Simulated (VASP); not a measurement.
# EuZn2P2: the band gap up a ladder of functionals, part 4 of 8

Wanted: bands and gap of EuZn2P2 from one functional after another. The start is a computed cell from the Materials Project.

VASP 6.6.1, plane waves and PAW; the level of theory is named at each step.

So far, gap on the k-mesh (eV): step 2 (magnetic order: ferromagnetic) 0.0910.

### 5. Magnetic order: antiferromagnetic, q = (1/2, 1/2, 0)

Level of this step: PBEsol, DFT+U (Eu f 6 eV), spin-polarised from an antiferromagnetic start; plane waves and PAW (Eu, Zn, P) (VASP).

Next, a pattern with opposite moments, which needs a doubled cell; q is given in the reciprocal vectors of the primitive cell.

INCAR reads:

```
SYSTEM = EuZn2P2
PREC = Accurate
ENCUT = 450
EDIFF = 1E-06
NELM = 150
ISMEAR = -1
SIGMA = 0.05
LREAL = .FALSE.
ALGO = Normal
GGA = PS
NBANDS = 68
ISPIN = 2
MAGMOM = 7 -7 0 0 0 0 0 0 0 0
LDAU = .TRUE.
LDAUTYPE = 2
LDAUL = 3 -1 -1
LDAUU = 6 0 0
LDAUJ = 0 0 0
LDAUPRINT = 1
LASPH = .TRUE.
LMAXMIX = 6
AMIX = 0.2
BMIX = 1E-04
AMIX_MAG = 0.8
BMIX_MAG = 1E-04
LORBIT = 11
LWAVE = .FALSE.
LCHARG = .FALSE.
KPAR = 8
ISIF = 2
```

POSCAR reads:

```
EuZn2P2
1.0
    8.1283762370      0.0000000000      0.0000000000
    2.0320940592      3.5196901564      0.0000000000
    0.0000000000      0.0000000000      6.9107270400
Eu Zn P
2 4 4
Direct
    0.0000000000      0.0000000000      0.0000000000
    0.5000000000      0.0000000000      0.0000000000
    0.1666666700      0.3333333300      0.3659414300
    0.6666666700      0.3333333300      0.3659414300
    0.8333333300      0.6666666700      0.6340585700
    0.3333333300      0.6666666700      0.6340585700
    0.1666666700      0.3333333300      0.7297661800
    0.6666666700      0.3333333300      0.7297661800
    0.8333333300      0.6666666700      0.2702338200
    0.3333333300      0.6666666700      0.2702338200
```

KPOINTS reads:

```
Automatic mesh
0
Gamma
6 6 4
0 0 0
```

The projector-augmented-wave data sets are Eu, Zn and P (PBE family, release 64).

On the command line:

```console
> mpirun -np 8 vasp_std
```

What it wrote:

```text
[... set-up lines as in an earlier step ...]
 entering main loop
       N       E                     dE             d eps       ncg     rms          rms(c)
DAV:   1     0.811700358988E+03    0.81170E+03   -0.36485E+04 22968   0.481E+03
DAV:   2     0.176513221651E+03   -0.63519E+03   -0.56217E+03 19612   0.607E+02
DAV:   3    -0.192362798051E+02   -0.19575E+03   -0.18698E+03 18832   0.240E+02
DAV:   4    -0.450227414952E+02   -0.25786E+02   -0.25437E+02 24848   0.893E+01
DAV:   5    -0.490976717655E+02   -0.40749E+01   -0.40610E+01 29832   0.312E+01    0.797E+01
DAV:   6    -0.583005131805E+02   -0.92028E+01   -0.13935E+01 27120   0.473E+01    0.388E+01
DAV:   7    -0.586295434432E+02   -0.32903E+00   -0.54755E+00 29496   0.272E+01    0.219E+01
DAV:   8    -0.585204998173E+02    0.10904E+00   -0.94505E-01 29000   0.109E+01    0.153E+01
DAV:   9    -0.584744948166E+02    0.46005E-01   -0.34494E-01 28256   0.103E+01    0.904E+00
DAV:  10    -0.584982434914E+02   -0.23749E-01   -0.26964E-01 27152   0.410E+00    0.521E+00
DAV:  11    -0.584933009709E+02    0.49425E-02   -0.62148E-02 29928   0.217E+00    0.488E+00
DAV:  12    -0.584957435322E+02   -0.24426E-02   -0.30262E-02 25460   0.602E-01    0.320E+00
DAV:  13    -0.584938856529E+02    0.18579E-02   -0.11128E-02 28996   0.936E-01    0.360E+00
DAV:  14    -0.584936729737E+02    0.21268E-03   -0.63039E-03 25772   0.386E-01    0.263E+00
DAV:  15    -0.584938228587E+02   -0.14988E-03   -0.16967E-03 28612   0.286E-01    0.107E+00
DAV:  16    -0.584938792361E+02   -0.56377E-04   -0.56722E-04 25444   0.105E-01    0.509E-01
DAV:  17    -0.584938863228E+02   -0.70867E-05   -0.25081E-04 28184   0.117E-01    0.138E-01
DAV:  18    -0.584938891157E+02   -0.27930E-05   -0.93773E-05 23884   0.522E-02    0.882E-02
DAV:  19    -0.584938929922E+02   -0.38764E-05   -0.40678E-05 27360   0.452E-02    0.371E-02
DAV:  20    -0.584938936820E+02   -0.68980E-06   -0.12772E-05 19580   0.186E-02    0.131E-02
DAV:  21    -0.584938934415E+02    0.24044E-06   -0.17058E-06 12648   0.246E-02
   1 F= -.58493893E+02 E0= -.58493580E+02  d E =-.626626E-03  mag=     0.0000
```

It took 3.4 min on 8 MPI ranks of AMD EPYC 9R45, shared host; peak memory 7.7 GiB.

OUTCAR, selected parts (step 5):

```text
   k-points           NKPTS =     56   k-points in BZ     NKDIM =     56   number of bands    NBANDS=     68

   ENCUT  =  450.0 eV  33.07 Ry    5.75 a.u.  14.06  7.03 11.95*2*pi/ulx,y,z

   NELECT =     102.0000    total number of electrons

atom =   1  type =  1  l = 3

 onsite density matrix

spin component  1

  0.9690  0.0002  0.0000 -0.0003 -0.0000 -0.0001  0.0000
  0.0002  0.9719  0.0002  0.0001  0.0036  0.0000  0.0001
  0.0000  0.0002  0.9694  0.0000 -0.0002  0.0039 -0.0003
 -0.0003  0.0001  0.0000  0.9749 -0.0000 -0.0001  0.0000
 -0.0000  0.0036 -0.0002 -0.0000  0.9697  0.0002 -0.0002
 -0.0001  0.0000  0.0039 -0.0001  0.0002  0.9719  0.0002
  0.0000  0.0001 -0.0003  0.0000 -0.0002  0.0002  0.9743

spin component  2

  0.0013 -0.0000 -0.0000  0.0010  0.0000  0.0000 -0.0000
 -0.0000  0.0026 -0.0000 -0.0000 -0.0004  0.0000 -0.0000
 -0.0000 -0.0000  0.0013  0.0000  0.0000 -0.0004 -0.0000
  0.0010 -0.0000  0.0000  0.0011 -0.0000  0.0000 -0.0000
  0.0000 -0.0004  0.0000 -0.0000  0.0013 -0.0000 -0.0000
  0.0000  0.0000 -0.0004  0.0000 -0.0000  0.0026 -0.0000
 -0.0000 -0.0000 -0.0000 -0.0000 -0.0000 -0.0000  0.0007

 occupancies and eigenvectors

  o =  0.0002  v =  0.0000  0.0000  0.0000  0.0000  0.0000  0.0000  0.0000  0.6770 -0.0011  0.0045 -0.7359 -0.0078  0.0006 -0.0000      0.0000  0.0000  0.0000  0.0000  0.0000  0.0000  0.0000  0.0000  0.0000  0.0000  0.0000  0.0000  0.0000  0.0000
  o =  0.0007  v =  0.0000  0.0000  0.0000  0.0000  0.0000  0.0000  0.0000 -0.0000 -0.0072 -0.0386  0.0000 -0.0223 -0.0124 -0.9989      0.0000  0.0000  0.0000  0.0000  0.0000  0.0000  0.0000  0.0000  0.0000  0.0000  0.0000  0.0000  0.0000  0.0000
  o =  0.0012  v =  0.0000  0.0000  0.0000  0.0000  0.0000  0.0000  0.0000 -0.0000 -0.1479 -0.8263  0.0000 -0.4771 -0.2561  0.0469      0.0000  0.0000  0.0000  0.0000  0.0000  0.0000  0.0000  0.0000  0.0000  0.0000  0.0000  0.0000  0.0000  0.0000
  o =  0.0012  v =  0.0000  0.0000  0.0000  0.0000  0.0000  0.0000  0.0000  0.0135  0.2410 -0.4802  0.0001  0.8317 -0.1391  0.0000      0.0000  0.0000  0.0000  0.0000  0.0000  0.0000  0.0000  0.0000  0.0000  0.0000  0.0000  0.0000  0.0000  0.0000
  o =  0.0022  v =  0.0000  0.0000  0.0000  0.0000  0.0000  0.0000  0.0000 -0.7351 -0.0356 -0.0111 -0.6764  0.0193  0.0206  0.0000      0.0000  0.0000  0.0000  0.0000  0.0000  0.0000  0.0000  0.0000  0.0000  0.0000  0.0000  0.0000  0.0000  0.0000
  o =  0.0027  v =  0.0000  0.0000  0.0000  0.0000  0.0000  0.0000  0.0000 -0.0345  0.8311  0.1388 -0.0300 -0.2403 -0.4798 -0.0000      0.0000  0.0000  0.0000  0.0000  0.0000  0.0000  0.0000  0.0000  0.0000  0.0000  0.0000  0.0000  0.0000  0.0000
  o =  0.0028  v =  0.0000  0.0000  0.0000  0.0000  0.0000  0.0000  0.0000  0.0000  0.4776 -0.2564  0.0000 -0.1480  0.8272 -0.0005      0.0000  0.0000  0.0000  0.0000  0.0000  0.0000  0.0000  0.0000  0.0000  0.0000  0.0000  0.0000  0.0000  0.0000
  o =  0.9664  v = -0.0000 -0.2927  0.7006  0.0000  0.4045 -0.5070  0.0526  0.0000  0.0000  0.0000  0.0000  0.0000  0.0000  0.0000      0.0000  0.0000  0.0000  0.0000  0.0000  0.0000  0.0000  0.0000  0.0000  0.0000  0.0000  0.0000  0.0000  0.0000
  o =  0.9672  v =  0.0920 -0.5187 -0.3977  0.0125  0.6888  0.2995 -0.0000  0.0000  0.0000  0.0000  0.0000  0.0000  0.0000  0.0000      0.0000  0.0000  0.0000  0.0000  0.0000  0.0000  0.0000  0.0000  0.0000  0.0000  0.0000  0.0000  0.0000  0.0000
  o =  0.9690  v =  0.9938  0.0312  0.0444  0.0566 -0.0769 -0.0180  0.0000  0.0000  0.0000  0.0000  0.0000  0.0000  0.0000  0.0000      0.0000  0.0000  0.0000  0.0000  0.0000  0.0000  0.0000  0.0000  0.0000  0.0000  0.0000  0.0000  0.0000  0.0000
  o =  0.9743  v = -0.0000 -0.0180 -0.0786  0.0000 -0.0454 -0.0312  0.9952  0.0000  0.0000  0.0000  0.0000  0.0000  0.0000  0.0000      0.0000  0.0000  0.0000  0.0000  0.0000  0.0000  0.0000  0.0000  0.0000  0.0000  0.0000  0.0000  0.0000  0.0000
[...]
o =  0.9690  v =  0.0000  0.0000  0.0000  0.0000  0.0000  0.0000  0.0000  0.9938  0.0312  0.0444  0.0566 -0.0769 -0.0180  0.0000      0.0000  0.0000  0.0000  0.0000  0.0000  0.0000  0.0000  0.0000  0.0000  0.0000  0.0000  0.0000  0.0000  0.0000
  o =  0.9743  v =  0.0000  0.0000  0.0000  0.0000  0.0000  0.0000  0.0000 -0.0000 -0.0180 -0.0786  0.0000 -0.0454 -0.0312  0.9952      0.0000  0.0000  0.0000  0.0000  0.0000  0.0000  0.0000  0.0000  0.0000  0.0000  0.0000  0.0000  0.0000  0.0000
  o =  0.9745  v =  0.0000  0.0000  0.0000  0.0000  0.0000  0.0000  0.0000 -0.0361 -0.6764  0.2936  0.2092 -0.5086  0.3905 -0.0000      0.0000  0.0000  0.0000  0.0000  0.0000  0.0000  0.0000  0.0000  0.0000  0.0000  0.0000  0.0000  0.0000  0.0000
  o =  0.9748  v =  0.0000  0.0000  0.0000  0.0000  0.0000  0.0000  0.0000  0.0000  0.4050  0.5029 -0.0000  0.2904  0.7014  0.0823      0.0000  0.0000  0.0000  0.0000  0.0000  0.0000  0.0000  0.0000  0.0000  0.0000  0.0000  0.0000  0.0000  0.0000
  o =  0.9749  v =  0.0000  0.0000  0.0000  0.0000  0.0000  0.0000  0.0000  0.0511 -0.1498  0.0604 -0.9762 -0.1046  0.0865 -0.0000      0.0000  0.0000  0.0000  0.0000  0.0000  0.0000  0.0000  0.0000  0.0000  0.0000  0.0000  0.0000  0.0000  0.0000

 E-fermi :   4.2018

 spin component 1
 k-point     1 :       0.0000    0.0000    0.0000
  band No.  band energies     occupation
    ...
     47       3.0408      1.00000
     48       3.1209      1.00000
     49       4.0160      0.97621
     50       4.0220      0.97325
     51       4.0295      0.96908
     52       4.3983      0.01924
     53       4.7458      0.00002
     54       5.3148      0.00000
     55       5.8497      0.00000
     56       6.4545      0.00000
    ...

 k-point     2 :       0.1667   -0.0000    0.0000
  band No.  band energies     occupation
    ...
     47       3.0391      1.00000
     48       3.1297      1.00000
     49       3.4985      1.00000
     50       3.8528      0.99907
     51       3.8697      0.99870
     52       4.4732      0.00437
     53       5.1575      0.00000
     54       5.4657      0.00000
     55       6.2225      0.00000
     56       6.7312      0.00000
    ...

  Total       -1.9879640     -1.9577505     -1.4718680      0.0261657     -0.0035544      0.0061565
  in kB      -16.1096882    -15.8648492    -11.9274461      0.2120369     -0.0288037      0.0498896
  external PRESSURE =     -14.6339945 kB  Pullay stress =       0.0000000 kB

 POSITION                                       TOTAL-FORCE (eV/Angst)
 -----------------------------------------------------------------------------------
      0.00000      0.00000      0.00000         0.000000      0.000000      0.000000
      4.06419      0.00000      0.00000         0.000000      0.000000      0.000000
      2.03209      1.17323      2.52892        -0.000524      0.000303      0.051015
      6.09628      1.17323      2.52892        -0.000524      0.000303      0.051015
      8.12838      2.34646      4.38181         0.000524     -0.000303     -0.051015
      4.06419      2.34646      4.38181         0.000524     -0.000303     -0.051015
      2.03209      1.17323      5.04321        -0.000864      0.000499     -0.003977
      6.09628      1.17323      5.04321        -0.000864      0.000499     -0.003977
      8.12838      2.34646      1.86751         0.000864     -0.000499      0.003977
      4.06419      2.34646      1.86751         0.000864     -0.000499      0.003977
 -----------------------------------------------------------------------------------
    total drift:                                0.000000      0.000000      0.000000

  FREE ENERGIE OF THE ION-ELECTRON SYSTEM (eV)
  ---------------------------------------------------
  free  energy   TOTEN  =       -58.4938934415 eV

  energy  without entropy=      -58.4932668159  energy(sigma->0) =      -58.49358013

 magnetization (x)
# of ion       s       p       d       f       tot
--------------------------------------------------
    1       -0.011  -0.102   0.052   6.783   6.722
    2        0.011   0.102  -0.052  -6.783  -6.722
    3        0.000   0.002  -0.000   0.000   0.003
    4       -0.000  -0.002   0.000   0.000  -0.003
    5        0.000   0.002  -0.000   0.000   0.003
    6       -0.000  -0.002   0.000   0.000  -0.003
    7       -0.002  -0.004   0.000   0.000  -0.005
    8        0.002   0.004   0.000   0.000   0.005
    9       -0.002  -0.004   0.000   0.000  -0.005
   10        0.002   0.004   0.000   0.000   0.005
--------------------------------------------------
tot          0.000   0.000   0.000  -0.000  -0.000

[... 1 part as in an earlier step ...]

[... 14 further parts left out ...]
```

This step gave:

```yaml
irreducible_k_points: 56
free_energy_toten: -58.4939 eV
energy_at_zero_smearing: -58.4936 eV
fermi_energy: 4.202 eV
pressure: -1.463 GPa
conduction_bottom_at_k: 0, 0.5, 0
gap_on_the_k_mesh: 0.3339 eV
least_direct_gap_on_the_k_mesh: 0.3688 eV
```

Force by atom:

```tsv
atom	x (eV/Å)	y (eV/Å)	z (eV/Å)	size
Eu1	0.0000	0.0000	0.0000	0.0000
Eu2	0.0000	0.0000	0.0000	0.0000
Zn3	-0.0005	0.0003	0.0510	0.0510
Zn4	-0.0005	0.0003	0.0510	0.0510
Zn5	0.0005	-0.0003	-0.0510	0.0510
Zn6	0.0005	-0.0003	-0.0510	0.0510
P7	-0.0009	0.0005	-0.0040	0.0041
P8	-0.0009	0.0005	-0.0040	0.0041
P9	0.0009	-0.0005	0.0040	0.0041
P10	0.0009	-0.0005	0.0040	0.0041
```

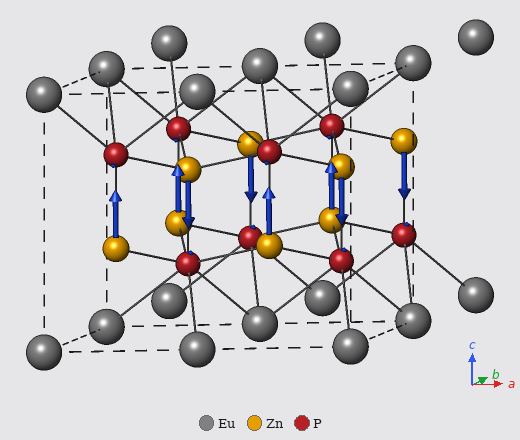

Force as arrows, the longest 0.0510 eV/Å. Bonds to atoms that aren't drawn are left out. 1×2×1 cells are drawn. Some periodic images of atoms are drawn too.

The energy lies -1.2 meV an atom from the first pattern. The run ends antiferromagnetic with a largest moment of 6.72 μB, and the mesh shows a gap of 0.33 eV.

### 6. The orders side by side

This step: collinear orders at PBEsol, DFT+U (Eu f 6 eV); plane waves and PAW (VASP 6.6.1).

This step runs nothing: it gathers the runs above.

Patterns, by row:

```tsv
start	atoms	energy less that of the first (meV/atom)	largest site moment (μB)	end state
ferromagnetic	5	0	6.72	ferromagnetic
antiferromagnetic, q = (0, 0, 1/2)	10	0	6.73	antiferromagnetic
antiferromagnetic, q = (1/2, 1/2, 1/2)	10	-1.1	6.72	antiferromagnetic
antiferromagnetic, q = (1/2, 1/2, 0)	10	-1.2	6.72	antiferromagnetic
```

The session goes on in this state: antiferromagnetic, q = (1/2, 1/2, 1/2). It is not the lowest: another run lies 0.06 meV an atom lower. Differences this small don't decide the order on unrelaxed cells. The search used PBEsol + U; the runs below name their own level.

[end of part 4 of 8]

[Lines on the potential files, build, host, timing and source positions are cut from VASP's logs without a mark.]

[Logs are printed without paths, hosts, clocks, repeated set-up lines and the standing remarks that a program may print on its own settings, such as how far it seeks lower states.]

[Hosts, paths, dates, database ids (printed as entryN), source tags and the programs' standing remarks are cut or masked in the printed files.]

[A measured line is paired with the nearest computed mode of its activity, which favours agreement.]

[In band tables of VASP the shares of atoms and orbitals are scaled to a sum of 1 inside the atoms' spheres.]
